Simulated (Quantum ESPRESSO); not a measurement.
**Magnetic state of BaMn2P2 from several starts**

A self-consistent run ends on one state, which hangs on the start. Several orders of BaMn2P2 are started in Quantum ESPRESSO and their energies compared.

Method: PBEsol; plane waves with GBRV 1.5 PBEsol potentials, no spin-orbit coupling, in Quantum ESPRESSO 7.5.

**What experiment says.**

“Nature of the Magnetic Order in BaMn2As2” (2009, arxiv:0907.4094) quotes from earlier work for BaMn2P2, tetragonal ThCr2Si2-type (quoted from earlier work): moment (ordered moment per Mn) 4.2 ± 0.1 μB [literature value cited for comparison; measurement temperature and sample form not stated …].

### Step 1. Starting point

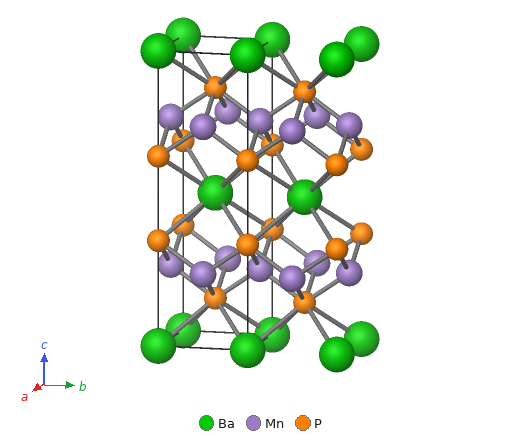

The starting structure, seen slightly off an axis (barium green, manganese light purple, phosphorus orange). 1×2×1 cells are drawn. This picture shows the conventional cell, with its axes. Some periodic images of atoms are drawn too.

The cell comes from the Crystallography Open Database.

### Step 2. Run 1, typed as ferro ++

The signs are those of the starting moments on the seeded atoms, the atoms that are given a moment.

Input file pw.in:

```
&CONTROL
  calculation = 'scf'
  prefix = 'pwscf'
  outdir = './tmp'
  pseudo_dir = './pseudo'
  disk_io = 'nowf'
/
&SYSTEM
  ibrav = 0
  nat = 5
  ntyp = 3
  ecutwfc = 40
  ecutrho = 280
  nbnd = 38
  occupations = 'smearing'
  smearing = 'fd'
  degauss = 0.00734986
  nspin = 2
  starting_magnetization(1) = 0
  starting_magnetization(2) = 0.2333
  starting_magnetization(3) = 0
/
&ELECTRONS
  conv_thr = 1d-08
  electron_maxstep = 150
  mixing_beta = 0.3
/
ATOMIC_SPECIES
Ba    137.3270 ba_pbesol_v1.uspp.F.UPF
Mn     54.9380 mn_pbesol_v1.5.uspp.F.UPF
P      30.9738 p_pbesol_v1.5.uspp.F.UPF
CELL_PARAMETERS angstrom
  -2.0185000000    2.0185000000    6.5305000000
   2.0185000000   -2.0185000000    6.5305000000
   2.0185000000    2.0185000000   -6.5305000000
ATOMIC_POSITIONS crystal
Ba      0.0000000000    0.0000000000    0.0000000000
Mn      0.7500000000    0.2500000000    0.5000000000
Mn      0.2500000000    0.7500000000    0.5000000000
P       0.3570000000    0.3570000000    0.0000000000
P       0.6430000000    0.6430000000    0.0000000000
K_POINTS automatic
10 10 10 0 0 0
```

Run with:

```
$ OMP_NUM_THREADS=1 mpirun -n 4 pw.x -nk 4 -in pw.in > pw.out
```

Output:

```text
Program PWSCF v.7.5 starts

     Message from routine setup:
     using ibrav=0 with symmetry is DISCOURAGED, use correct ibrav instead

     K-points division:     npool     =       4
     Subspace diagonalization in iterative solution of the eigenvalue problem:

     G-vector sticks info
     --------------------
     sticks:   dense  smooth     PW     G-vecs:    dense   smooth      PW
     Sum        2957    1685    601                56809    24581    5149

     Using Slab Decomposition

     bravais-lattice index     =            0
     lattice parameter (alat)  =      13.4683  a.u.
     unit-cell volume          =     718.2250 (a.u.)^3
     number of atoms/cell      =            5
     number of atomic types    =            3
     number of electrons       =        50.00
     number of Kohn-Sham states=           38
     kinetic-energy cutoff     =      40.0000  Ry
     charge density cutoff     =     280.0000  Ry
     scf convergence threshold =      1.0E-08
     mixing beta               =       0.3000
     number of iterations used =            8  plain     mixing
     Exchange-correlation= SLA  PW   PSX  PSC
                           (   1   4  10   8   0   0   0)

     celldm(1)=  13.468341  celldm(2)=   0.000000  celldm(3)=   0.000000
     celldm(4)=   0.000000  celldm(5)=   0.000000  celldm(6)=   0.000000

     crystal axes: (cart. coord. in units of alat)
               a(1) = (  -0.283213   0.283213   0.916286 )
               a(2) = (   0.283213  -0.283213   0.916286 )
               a(3) = (   0.283213   0.283213  -0.916286 )

     reciprocal axes: (cart. coord. in units 2 pi/alat)
               b(1) = ( -0.000000  1.765454  0.545681 )
               b(2) = (  1.765454 -0.000000  0.545681 )
               b(3) = (  1.765454  1.765454  0.000000 )

     PseudoPot. # 1 for Ba read from file:
     ba_pbesol_v1.uspp.F.UPF
     Pseudo is Ultrasoft + core correction, Zval = 10.0
     Generated by new atomic code, or converted to UPF format
     Using radial grid of  907 points,  7 beta functions with:
                l(1) =   0
                l(2) =   0
                l(3) =   1
                l(4) =   1
                l(5) =   2
                l(6) =   2
                l(7) =   3
     Q(r) pseudized with  6 coefficients,  rinner =    1.700   1.700   1.700
                                                       1.700   1.700   1.700
                                                       1.700

     PseudoPot. # 2 for Mn read from file:
     mn_pbesol_v1.5.uspp.F.UPF
     Pseudo is Ultrasoft + core correction, Zval = 15.0
     Generated by new atomic code, or converted to UPF format
     Using radial grid of  859 points,  6 beta functions with:
                l(1) =   0
                l(2) =   0
                l(3) =   1
                l(4) =   1
                l(5) =   2
                l(6) =   2
     Q(r) pseudized with  8 coefficients,  rinner =    0.950   0.950   0.950
                                                       0.950   0.950

     PseudoPot. # 3 for P  read from file:
     p_pbesol_v1.5.uspp.F.UPF
     Pseudo is Ultrasoft + core correction, Zval =  5.0
     Generated by new atomic code, or converted to UPF format
     Using radial grid of  903 points,  6 beta functions with:
                l(1) =   0
                l(2) =   0
                l(3) =   1
                l(4) =   1
                l(5) =   2
                l(6) =   2
     Q(r) pseudized with  8 coefficients,  rinner =    1.300   1.300   1.300
                                                       1.300   1.300

     atomic species   valence    mass     pseudopotential
     Ba               10.00   137.32700     Ba( 1.00)
     Mn               15.00    54.93800     Mn( 1.00)
     P                 5.00    30.97380     P ( 1.00)

     Starting magnetic structure
     atomic species   magnetization
     Ba              0.000
     Mn              0.233
     P               0.000

     16 Sym. Ops., with inversion, found

   Cartesian axes

     site n.     atom                  positions (alat units)
         1        Ba     tau(   1) = (   0.0000000   0.0000000   0.0000000  )
         2        Mn     tau(   2) = (   0.0000000   0.2832132   0.4581431  )
         3        Mn     tau(   3) = (   0.2832132   0.0000000   0.4581431  )
         4        P      tau(   4) = (   0.0000000  -0.0000000   0.6542284  )
         5        P      tau(   5) = (   0.0000000   0.0000000   1.1783442  )

     number of k points=   102  Fermi-Dirac smearing, width (Ry)=  0.0073

     Number of k-points >= 100: set verbosity='high' to print them.

     Dense  grid:    56809 G-vectors     FFT dimensions: (  72,  72,  72)

     Smooth grid:    24581 G-vectors     FFT dimensions: (  60,  60,  60)

     Check: negative core charge=   -0.000025
     Generating pointlists ...
     new r_m :   0.1974 (alat units)  2.6592 (a.u.) for type    1
     new r_m :   0.1421 (alat units)  1.9138 (a.u.) for type    2
     new r_m :   0.1421 (alat units)  1.9138 (a.u.) for type    3

     Initial potential from superposition of free atoms

     starting charge      48.9857, renormalised to      50.0000

     negative rho (up, down):  4.909E-02 4.910E-02
     Starting wfcs are   47 randomized atomic wfcs

     Self-consistent Calculation

     iteration #  1     ecut=    40.00 Ry     beta= 0.30
     Davidson diagonalization with overlap
     ethr =  1.00E-02,  avg # of iterations =  3.9

     negative rho (up, down):  4.711E-02 4.713E-02

     total energy              =    -522.93798468 Ry
     estimated scf accuracy    <       1.98323896 Ry

     total magnetization       =     5.19 Bohr mag/cell
     absolute magnetization    =     5.56 Bohr mag/cell

     iteration #  2     ecut=    40.00 Ry     beta= 0.30
     Davidson diagonalization with overlap
     ethr =  3.97E-03,  avg # of iterations =  2.4

     negative rho (up, down):  4.675E-02 4.680E-02

     total energy              =    -522.98204419 Ry
     estimated scf accuracy    <       4.70154003 Ry

     total magnetization       =     3.99 Bohr mag/cell
     absolute magnetization    =     4.81 Bohr mag/cell

     iteration #  3     ecut=    40.00 Ry     beta= 0.30
     Davidson diagonalization with overlap
     ethr =  3.97E-03,  avg # of iterations =  1.4

     negative rho (up, down):  4.533E-02 4.546E-02

     total energy              =    -523.48582491 Ry
     estimated scf accuracy    <       0.11725280 Ry

     total magnetization       =     5.67 Bohr mag/cell
     absolute magnetization    =     6.11 Bohr mag/cell

     [... further iterations left out ...]

     iteration # 13     ecut=    40.00 Ry     beta= 0.30
     Davidson diagonalization with overlap
     ethr =  5.77E-09,  avg # of iterations =  3.7

     negative rho (up, down):  4.376E-02 4.402E-02

     total energy              =    -523.50504616 Ry
     estimated scf accuracy    <       0.00000071 Ry

     total magnetization       =     5.23 Bohr mag/cell
     absolute magnetization    =     5.87 Bohr mag/cell

     iteration # 14     ecut=    40.00 Ry     beta= 0.30
     Davidson diagonalization with overlap
     ethr =  1.42E-09,  avg # of iterations =  3.4

     negative rho (up, down):  4.376E-02 4.402E-02

     total energy              =    -523.50504873 Ry
     estimated scf accuracy    <       0.00000015 Ry

     total magnetization       =     5.21 Bohr mag/cell
     absolute magnetization    =     5.86 Bohr mag/cell

     iteration # 15     ecut=    40.00 Ry     beta= 0.30
     Davidson diagonalization with overlap
     ethr =  3.02E-10,  avg # of iterations =  2.2

     negative rho (up, down):  4.376E-02 4.402E-02

     total energy              =    -523.50504885 Ry
     estimated scf accuracy    <       0.00000001 Ry

     total magnetization       =     5.21 Bohr mag/cell
     absolute magnetization    =     5.86 Bohr mag/cell

     iteration # 16     ecut=    40.00 Ry     beta= 0.30
     Davidson diagonalization with overlap
     ethr =  2.71E-11,  avg # of iterations =  3.4

     negative rho (up, down):  4.376E-02 4.402E-02

     Magnetic moment per site  (integrated on atomic sphere of radius R)
     atom   1 (R=0.197)  charge=  7.8989  magn=  0.0022
     atom   2 (R=0.142)  charge= 13.1161  magn=  2.5482
     atom   3 (R=0.142)  charge= 13.1161  magn=  2.5482
     atom   4 (R=0.142)  charge=  3.0329  magn= -0.1004
     atom   5 (R=0.142)  charge=  3.0329  magn= -0.1004

     End of self-consistent calculation

     Number of k-points >= 100: set verbosity='high' to print the bands.

     the Fermi energy is    10.1518 ev

!    total energy              =    -523.50504893 Ry
     estimated scf accuracy    <          3.2E-09 Ry
     smearing contrib. (-TS)   =      -0.01298294 Ry
     internal energy E=F+TS    =    -523.49206599 Ry

     The total energy is F=E-TS. E is the sum of the following terms:
     one-electron contribution =    -369.45810795 Ry
     hartree contribution      =     202.93476504 Ry
     xc contribution           =     -91.87386879 Ry
     ewald contribution        =    -265.09485429 Ry

     total magnetization       =     5.21 Bohr mag/cell
     absolute magnetization    =     5.86 Bohr mag/cell

     convergence has been achieved in  16 iterations

=------------------------------------------------------------------------------=
   JOB DONE.
=------------------------------------------------------------------------------=
```

Run time: 5.9 min. Hardware: 4 MPI ranks of Arm Neoverse V2, shared host; peak memory 1.1 GiB; 24 min of CPU time.

Spin moment in the atom's sphere by atom:

| atom | spin moment in the atom's sphere (μB) |
| --- | --- |
| Ba1 | 0.00 |
| Mn2 | 2.55 |
| Mn3 | 2.55 |
| P4 | -0.10 |
| P5 | -0.10 |

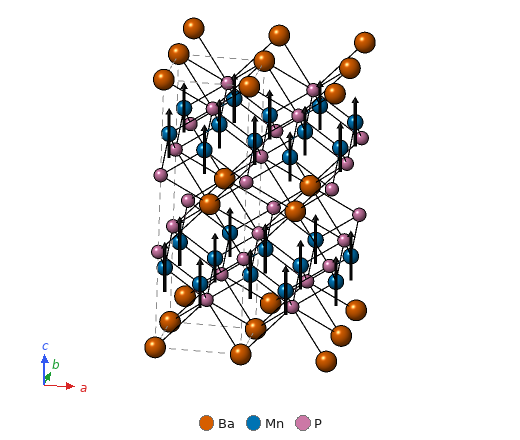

Spin moment in the atom's sphere as arrows, the longest 2.55 μB. Up and down stand for the sign. Arrows give size and sign along the axis of quantisation, drawn up and down the page. 2×2×1 conventional cells are drawn. Some periodic images of atoms are drawn too.

Read from the output:

```
smearing term TS       : 0.1766 eV
magnetization          : 5.213 μB
absolute magnetization : 5.857 μB
final state            : ferromagnetic
```

### Step 3. Run 2, typed as antiferro q=(0,1/2,0) +−+−

The cell is doubled to 10 atoms to hold this order. The wavevector q is in fractions of the reciprocal vectors of the crystal's primitive cell, as the cells of these inputs are built from it; moments change sign between cells as cos(2π q·R).

Input file pw.in:

```
&CONTROL
  calculation = 'scf'
  prefix = 'pwscf'
  outdir = './tmp'
  pseudo_dir = './pseudo'
  disk_io = 'nowf'
/
&SYSTEM
  ibrav = 0
  nat = 10
  ntyp = 4
  ecutwfc = 40
  ecutrho = 280
  nbnd = 64
  occupations = 'smearing'
  smearing = 'fd'
  degauss = 0.00734986
  nspin = 2
  starting_magnetization(1) = 0
  starting_magnetization(2) = 0.2333
  starting_magnetization(3) = -0.2333
  starting_magnetization(4) = 0
/
&ELECTRONS
  conv_thr = 2d-08
  electron_maxstep = 150
  mixing_beta = 0.3
/
ATOMIC_SPECIES
Ba    137.3270 ba_pbesol_v1.uspp.F.UPF
Mn1    54.9380 mn_pbesol_v1.5.uspp.F.UPF
Mn2    54.9380 mn_pbesol_v1.5.uspp.F.UPF
P      30.9738 p_pbesol_v1.5.uspp.F.UPF
CELL_PARAMETERS angstrom
  -2.0185000000    2.0185000000    6.5305000000
   4.0370000000   -4.0370000000   13.0610000000
   2.0185000000    2.0185000000   -6.5305000000
ATOMIC_POSITIONS crystal
Ba      0.0000000000    0.0000000000    0.0000000000
Ba      0.0000000000    0.5000000000    0.0000000000
Mn1     0.7500000000    0.1250000000    0.5000000000
Mn2     0.7500000000    0.6250000000    0.5000000000
Mn1     0.2500000000    0.3750000000    0.5000000000
Mn2     0.2500000000    0.8750000000    0.5000000000
P       0.3570000000    0.1785000000    0.0000000000
P       0.3570000000    0.6785000000    0.0000000000
P       0.6430000000    0.3215000000    0.0000000000
P       0.6430000000    0.8215000000    0.0000000000
K_POINTS automatic
10 5 10 0 0 0
```

Output:

```text
     [... lines left out ...]
Program PWSCF v.7.5 starts
     [... lines left out ...]
     number of atoms/cell      =           10
     [... lines left out ...]
     number of electrons       =       100.00
     number of Kohn-Sham states=           64
     kinetic-energy cutoff     =      40.0000  Ry
     charge density cutoff     =     280.0000  Ry
     scf convergence threshold =      2.0E-08
     [... lines left out ...]
      4 Sym. Ops., with inversion, found ( 2 have fractional translation)
     [... lines left out ...]
     number of k points=   141  Fermi-Dirac smearing, width (Ry)=  0.0073
     [... lines left out ...]
     iteration # 18     ecut=    40.00 Ry     beta= 0.30
     [... lines left out ...]
[key lines of the parts left out:]
total energy              =   -1047.05852923 Ry
total magnetization       =    -0.00 Bohr mag/cell
```

It took 37 min on 4 MPI ranks; peak memory 3.1 GiB.

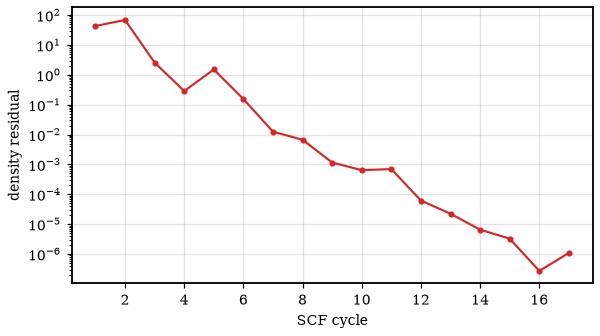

Residual by cycle in this run.

The run was cut off at its time limit.

After 17 cycles the residual stands at 1.1e-6.

(Continued in part 2 of 2.)

[Logs and program files are shortened in this print: banners, set-up blocks, solver, clock and traceback lines can be left out without a mark of their own.]

[Logs are printed without paths, hosts, clocks, repeated set-up lines and the standing remarks that a program may print on its own settings, such as how far it seeks lower states.]

[Hosts, paths, dates, database ids (printed as entryN), source tags and the programs' standing remarks are cut or masked in the printed files.]

[Where a cell is said to come from a database of computed structures, the database is the Materials Project.]
